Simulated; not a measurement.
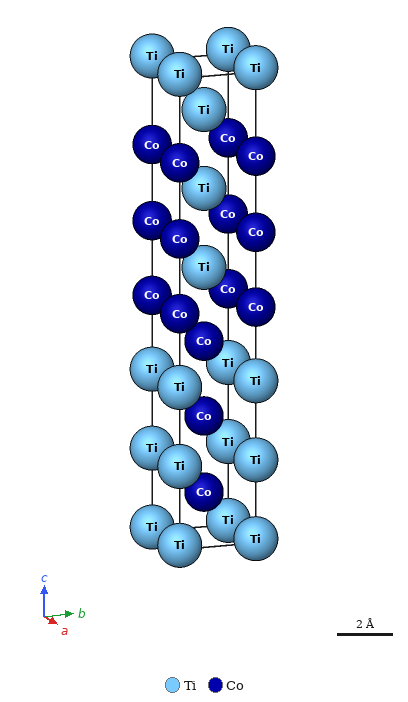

Figure 1. The structure as given in the input (spheres-only view of the cell of the calculation, seen slightly off an axis).

**Run report: TiCo, single-point calculation (part 1 of 2)**

- system: TiCo (interface cell, 12 atoms in the cell)
- method: DFT, PBE, plane waves, PAW, spin-polarised

The structure derives from a Materials Project entry.

## Output
```
Warning: basis.ecutwfc = 400 eV is below the records' recommended 420 eV, and the density's cutoff is lower with it unless basis.ecutrho_ratio is high enough to keep the records' density cutoff: compare with a run at a higher cutoff
Engine: dft, x86_64-unknown-linux-gnu
Pseudopotentials: kind: paw
Pseudopotential: Ti, paw, valence charge 12, recommended cutoff 420 eV (normal), Ti.paw
Pseudopotential: Co, paw, valence charge 17, recommended cutoff 420 eV (normal), Co.paw
Functional definition: PBE
  parameter kappa = 0.804
  parameter beta = 0.06672455060314922
  exchange = pbe_x(kappa = kappa, mu = beta*pi^2/3)
  correlation = pbe_c(beta = beta)
Crystal: 12 atoms, lattice volume = 159.515 Å³
Basis set: ecut = 400 eV, 2847 PW (Γ), exchange–correlation on 48×48×270 points (8 copies of the dense FFT grid, shifted against one another)
Bands: 109, of which v1, the nominal top of the filled ones, is band 87 counted from 1 (86 counted from 0)
Symmetry: 16 space group operations
Space group: P4/nmm (ITA 129), of the structure as read, at distance tolerance 5.4e-5 Å
Magnetic group: BNS 129.411 (UNI 1071), of the structure as read, at distance tolerance 5.4e-5 Å
k-points: 56 of 288
Non-local potential: Ti, projectors of the file, l = 0: 3, l = 1: 2, l = 2: 3, l = 3: 1
Non-local potential: Co, projectors of the file, l = 0: 3, l = 1: 2, l = 2: 3, l = 3: 1
PAW form: soft (Blöchl's): semilocal exchange-correlation on the pseudo side does not see the compensation charge
PAW one-centre angular grid: Ti, 590 points (default); XC on 64 Gauss nodes
PAW one-centre angular grid: Co, 590 points (default); XC on 64 Gauss nodes
Initial density: superposition of atomic densities (chi_scale 0.1, normalization cell)
Starting moments: Σ|m| = 6.54 μB on 6 of 12 sites
Initial wavefunctions: pseudopotential atomic-orbital guess
Functional: x = pbe(κ = 0.804, μ = 0.2195149727645171), c = pbe(β = 0.06672455060314922)
SCF iter   1: F=—  HF=-45757.116583 eV  |F-HF|=—  |Δ(HF+E_count)|=         —  Δρ=5.88e-2 (↑5.34e-2 ↓5.88e-2)  dr2=1.60e1  dr2_m=1.21e0  M=4.879 μB ∫|m|=6.920 μB  β_m=0.30  ethr=3.10e-3  ⟨swp⟩=4.1  Hψ=35148  notcnv=0  defer=40
Mixer restart at iter 1: flushing history
preconditioner: auto → Kerker (q_TF=auto, 2.768 Å⁻¹)  [metal: Δε(μ)=0.001 eV  Ē_g=4.023 eV  σ=0.100 eV  W_gap=0.01  n_scr=58 (ndim 8)  ℏωp=26.0 eV  f_vac=0.000  D(μ)=9.73/eV (n_scr^D=114)]
spin=Collinear: Kerker preconditioning applied to the charge; magnetization (m = ρ↑ − ρ↓) channel mixes plain (no charge-response kernel on spin).
SCF iter   2: F=—  HF=-45753.725243 eV  |F-HF|=—  |Δ(HF+E_count)|=    3.39e0  Δρ=3.10e-2 (↑2.80e-2 ↓3.10e-2)  dr2=4.14e0  dr2_m=4.24e-1  M=4.547 μB ∫|m|=6.774 μB  β_m=0.38  ethr=3.10e-3  ⟨swp⟩=2.0  Hψ=19030  notcnv=0  defer=1356
SCF iter   3: F=—  HF=-45756.318254 eV  |F-HF|=—  |Δ(HF+E_count)|=    2.59e0  Δρ=1.91e-2 (↑1.55e-2 ↓1.91e-2)  dr2=1.72e0  dr2_m=1.18e-1  M=4.342 μB ∫|m|=6.722 μB  β_m=0.61  ethr=2.38e-3  ⟨swp⟩=2.1  Hψ=16273  notcnv=0  defer=1356
SCF iter   4: F=—  HF=-45758.030100 eV  |F-HF|=—  |Δ(HF+E_count)|=    1.71e0  Δρ=2.49e-2 (↑1.80e-2 ↓2.49e-2)  dr2=2.84e0  dr2_m=3.49e-2  M=4.047 μB ∫|m|=6.525 μB  β_m=0.60  ethr=9.89e-4  ⟨swp⟩=2.2  Hψ=15806  notcnv=0  defer=1358
SCF iter   5: F=—  HF=-45758.964397 eV  |F-HF|=—  |Δ(HF+E_count)|=   9.34e-1  Δρ=6.23e-3 (↑4.10e-3 ↓6.23e-3)  dr2=8.76e-1  dr2_m=1.17e-2  M=3.901 μB ∫|m|=6.406 μB  β_m=0.58  ethr=9.89e-4  ⟨swp⟩=3.0  Hψ=18475  notcnv=0  defer=1356
SCF iter   6: F=—  HF=-45758.944977 eV  |F-HF|=—  |Δ(HF+E_count)|=   1.94e-2  Δρ=5.03e-3 (↑5.03e-3 ↓3.24e-3)  dr2=7.68e-2  dr2_m=2.07e-3  M=3.834 μB ∫|m|=6.389 μB  β_m=0.79  ethr=5.03e-4  ⟨swp⟩=2.4  Hψ=15226  notcnv=0  defer=1320
SCF iter   7: F=—  HF=-45758.959507 eV  |F-HF|=—  |Δ(HF+E_count)|=   1.45e-2  Δρ=2.87e-3 (↑1.61e-3 ↓2.87e-3)  dr2=2.98e-2  dr2_m=1.16e-3  M=3.877 μB ∫|m|=6.454 μB  β_m=0.70  ethr=4.41e-5  ⟨swp⟩=2.0  Hψ=16766  notcnv=0  defer=1320
SCF iter   8: F=—  HF=-45758.958082 eV  |F-HF|=—  |Δ(HF+E_count)|=   1.43e-3  Δρ=1.01e-3 (↑1.01e-3 ↓6.63e-4)  dr2=4.87e-3  dr2_m=3.28e-4  M=3.862 μB ∫|m|=6.452 μB  β_m=0.62  ethr=1.71e-5  ⟨swp⟩=2.0  Hψ=16492  notcnv=0  defer=1320
SCF iter   9: F=—  HF=-45758.957681 eV  |F-HF|=—  |Δ(HF+E_count)|=   4.01e-4  Δρ=6.02e-4 (↑4.64e-4 ↓6.02e-4)  dr2=7.52e-4  dr2_m=2.42e-4  M=3.867 μB ∫|m|=6.460 μB  β_m=0.81  ethr=2.80e-6  ⟨swp⟩=2.0  Hψ=15791  notcnv=0  defer=1320
SCF iter  10: F=—  HF=-45758.957819 eV  |F-HF|=—  |Δ(HF+E_count)|=   1.38e-4  Δρ=5.54e-4 (↑5.54e-4 ↓3.81e-4)  dr2=2.35e-3  dr2_m=5.44e-5  M=3.871 μB ∫|m|=6.467 μB  β_m=0.67  ethr=4.32e-7  ⟨swp⟩=2.0  Hψ=19312  notcnv=0  defer=1320
SCF iter  11: F=—  HF=-45758.957674 eV  |F-HF|=—  |Δ(HF+E_count)|=   1.45e-4  Δρ=2.01e-4 (↑1.57e-4 ↓2.01e-4)  dr2=1.78e-4  dr2_m=8.58e-6  M=3.871 μB ∫|m|=6.474 μB  β_m=0.73  ethr=4.32e-7  ⟨swp⟩=2.0  Hψ=16071  notcnv=0  defer=1316
SCF iter  12: F=—  HF=-45758.957682 eV  |F-HF|=—  |Δ(HF+E_count)|=   8.62e-6  Δρ=1.01e-4 (↑9.18e-5 ↓1.01e-4)  dr2=5.03e-5  dr2_m=6.48e-7  M=3.871 μB ∫|m|=6.477 μB  β_m=0.78  ethr=1.02e-7  ⟨swp⟩=2.0  Hψ=15556  notcnv=0  defer=1316
SCF iter  13: F=—  HF=-45758.957690 eV  |F-HF|=—  |Δ(HF+E_count)|=   7.62e-6  Δρ=8.95e-5 (↑6.44e-5 ↓8.95e-5)  dr2=2.95e-5  dr2_m=5.36e-7  M=3.870 μB ∫|m|=6.477 μB  β_m=0.64  ethr=2.89e-8  ⟨swp⟩=2.0  Hψ=21568  notcnv=0  defer=1316
SCF iter  14: F=—  HF=-45758.957689 eV  |F-HF|=—  |Δ(HF+E_count)|=   9.76e-7  Δρ=4.07e-5 (↑2.36e-5 ↓4.07e-5)  dr2=9.09e-6  dr2_m=4.08e-7  M=3.870 μB ∫|m|=6.478 μB  β_m=0.79  ethr=1.70e-8  ⟨swp⟩=2.0  Hψ=15760  notcnv=0  defer=1316
SCF iter  15: F=—  HF=-45758.957689 eV  |F-HF|=—  |Δ(HF+E_count)|=   1.94e-7  Δρ=1.82e-5 (↑9.43e-6 ↓1.82e-5)  dr2=8.15e-7  dr2_m=7.25e-8  M=3.870 μB ∫|m|=6.479 μB  β_m=0.90  ethr=5.23e-9  ⟨swp⟩=2.0  Hψ=15801  notcnv=0  defer=1316
SCF iter  16: F=—  HF=-45758.957689 eV  |F-HF|=—  |Δ(HF+E_count)|=   1.04e-7  Δρ=1.45e-5 (↑7.04e-6 ↓1.45e-5)  dr2=7.15e-7  dr2_m=4.73e-8  M=3.870 μB ∫|m|=6.479 μB  β_m=0.95  ethr=4.68e-10  ⟨swp⟩=1.4  Hψ=13229  notcnv=0  defer=1316
SCF iter  17: F=—  HF=-45758.957689 eV  |F-HF|=—  |Δ(HF+E_count)|=   1.09e-8  Δρ=1.29e-5 (↑8.29e-6 ↓1.29e-5)  dr2=7.18e-7  dr2_m=1.04e-8  M=3.870 μB ∫|m|=6.480 μB  β_m=0.74  ethr=4.11e-10  ⟨swp⟩=2.0  Hψ=21629  notcnv=0  defer=1316
SCF iter  18: F=—  HF=-45758.957689 eV  |F-HF|=—  |Δ(HF+E_count)|=   2.00e-8  Δρ=7.11e-6 (↑4.17e-6 ↓7.11e-6)  dr2=1.65e-7  dr2_m=5.08e-9  M=3.870 μB ∫|m|=6.480 μB  β_m=0.82  ethr=4.11e-10  ⟨swp⟩=1.8  Hψ=13383  notcnv=0  defer=1316
SCF iter  19: F=—  HF=-45758.957689 eV  |F-HF|=—  |Δ(HF+E_count)|=   3.14e-9  Δρ=1.50e-6 (↑7.21e-7 ↓1.50e-6)  dr2=7.65e-9  dr2_m=3.60e-10  M=3.870 μB ∫|m|=6.480 μB  β_m=0.81  ethr=9.46e-11  ⟨swp⟩=2.0  Hψ=15572  notcnv=0  defer=1316
iter 20 met the thresholds in force, and the SCF goes on for the forces or the stress (scf.convergence.dr2_threshold)
SCF iter  20: F=-45758.957689 eV  HF=-45758.957689 eV  |F-HF|=1.79e-8  |Δ(HF+E_count)|=  5.75e-10  Δρ=2.00e-6 (↑1.10e-6 ↓2.00e-6)  dr2=1.91e-8  dr2_m=3.39e-10  M=3.870 μB ∫|m|=6.480 μB  β_m=0.68  ethr=4.39e-12  ⟨swp⟩=7.8  Hψ=41410  notcnv=0
SCF iter  21: F=—  HF=-45758.957689 eV  |F-HF|=—  |Δ(HF+E_count)|=  6.04e-10  Δρ=4.75e-7 (↑2.62e-7 ↓4.75e-7)  dr2=8.46e-10  dr2_m=5.98e-11  M=3.870 μB ∫|m|=6.480 μB  β_m=0.84  ethr=4.39e-12  ⟨swp⟩=1.7  Hψ=13048  notcnv=0
SCF iter  22: F=—  HF=-45758.957689 eV  |F-HF|=—  |Δ(HF+E_count)|=  9.46e-11  Δρ=5.22e-7 (↑5.22e-7 ↓3.44e-7)  dr2=7.84e-10  dr2_m=2.70e-11  M=3.870 μB ∫|m|=6.480 μB  β_m=0.64  ethr=1.00e-12  ⟨swp⟩=2.0  Hψ=15868  notcnv=0
SCF iter  23: F=—  HF=-45758.957689 eV  |F-HF|=—  |Δ(HF+E_count)|=  5.82e-11  Δρ=1.52e-7 (↑3.04e-8 ↓1.52e-7)  dr2=3.56e-11  dr2_m=1.05e-11  M=3.870 μB ∫|m|=6.480 μB  β_m=0.68  ethr=1.00e-12  ⟨swp⟩=2.0  Hψ=15011  notcnv=0
SCF iter  24: F=—  HF=-45758.957689 eV  |F-HF|=—  |Δ(HF+E_count)|=  7.28e-12  Δρ=1.16e-7 (↑1.16e-7 ↓1.11e-7)  dr2=4.65e-11  dr2_m=4.68e-12  M=3.870 μB ∫|m|=6.480 μB  β_m=0.84  ethr=1.00e-12  ⟨swp⟩=1.0  Hψ=12208  notcnv=0
SCF iter  25: F=—  HF=-45758.957689 eV  |F-HF|=—  |Δ(HF+E_count)|=  2.18e-11  Δρ=2.45e-7 (↑1.32e-7 ↓2.45e-7)  dr2=2.57e-10  dr2_m=6.37e-12  M=3.870 μB ∫|m|=6.480 μB  β_m=0.61  ethr=1.00e-12  ⟨swp⟩=1.0  Hψ=12208  notcnv=0
SCF iter  26: F=-45758.957689 eV  HF=-45758.957689 eV  |F-HF|=0.00e0  |Δ(HF+E_count)|=  1.46e-11  Δρ=4.55e-8 (↑2.48e-8 ↓4.55e-8)  dr2=1.10e-11  dr2_m=1.74e-13  M=3.870 μB ∫|m|=6.480 μB  ethr=1.00e-12  ⟨swp⟩=1.7  Hψ=27607  notcnv=0
SCF 1 converged in 26 iterations: F = -45758.957689 eV  dr2 = 1.10e-11
  greatest PAW one-centre occupation: 1.001 electrons in one spin orbital (limit 2), on the Co atom at site 6 (counted from 0), in its partial waves of l = 1
```

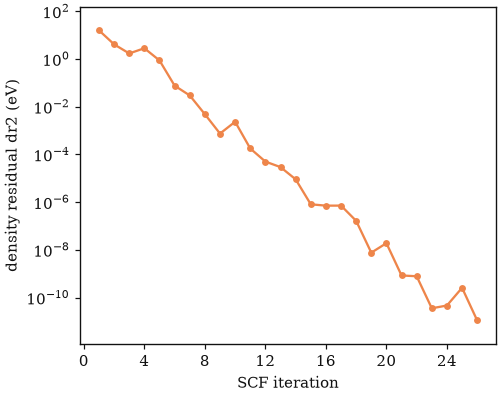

Figure 2. Convergence of the self-consistent field: density residual dr2 against the SCF iteration. The residual falls unevenly and jumps up by a factor of two or more 3 times on the way down.

```
SCF converged after 26 iterations
Magnetization: 3.8704 μB (88.9352 up, 85.0648 down)
Absolute magnetization: 6.4798 μB (∫|ρ↑−ρ↓|, with the PAW one-centre terms)
Spin contamination: 0.5212 ħ² per cell (⟨S²⟩ above its minimum at these occupations)
Per-site moments (μB) at R_I (Å): [(-0.057400819600856884, 1.0802593353136007), (0.7192655563163833, 1.0557136716428603), (-0.11740886039777354, 1.0553502541775173), (0.8068555358977744, 1.0553502541775173), (-0.17820311920746354, 1.0192090500982933), (1.0497048425668982, 1.0192090500982933), (1.0497048425668973, 1.0192090500982938), (-0.17820311920746362, 1.0192090500982938), (0.8068555358977747, 1.0553502541775177), (-0.11740886039777305, 1.0553502541775177), (0.719265556316383, 1.0557136716428603), (-0.057400819600856724, 1.0802593353136012)]
Free energy (F): -45758.957689 eV
Harris-Foulkes:  -45758.957689 eV  (|F-HF|=0.00e0)
Internal energy: -45758.913736 eV  (E = F + TS)
E sigma→0 (E₀):  -45758.935713 eV
Entropy (-TS):   -0.043953 eV (-3.663 meV/atom)
Fermi energy:    16.529869 eV
--- Per-component energies (eV) ---
  E_band       = -2420.315167
  E_kinetic    = 4377.769980
  E_local      = -25813.760393  (includes V_loc(G=0)·N_el)
  E_nonlocal   = 2765.416829
  E_hartree    = 11095.433835
  E_xc         = -1545.919197
  E_vxc        = -1972.196963  (∫ρ·V_xc dr)
  E_paw        = -15380.581488  (= ΣΔE_a)
  E_vpaw       = -3968.414440  (= ΣTr[D̂ρ^β])
  E_aug_tail   = 0.002396  (compensation charges beyond the density's cutoff)
  E_ewald      = -21257.275698
  E_smearing   = -0.043953  (= −TS)
  E_closure    = 0.000000  (closes the sum)
  Σ components = -45758.957689   (vs F -45758.957689, Δ=0.00e0)
```

Timing: the run behind this (12 atoms in its input) needed 3.6 min on 2 threads of Intel Xeon Platinum 8259CL (Skylake/Cascade Lake), with a peak memory of 1.6 GiB. The command was `dft run input.yaml --threads 2 --pin off --max-ram 5120MiB --backend cpu --events-out ev --progress --plain --runs-dir out`. The host was shared, so the time is rough. The program was a development build.
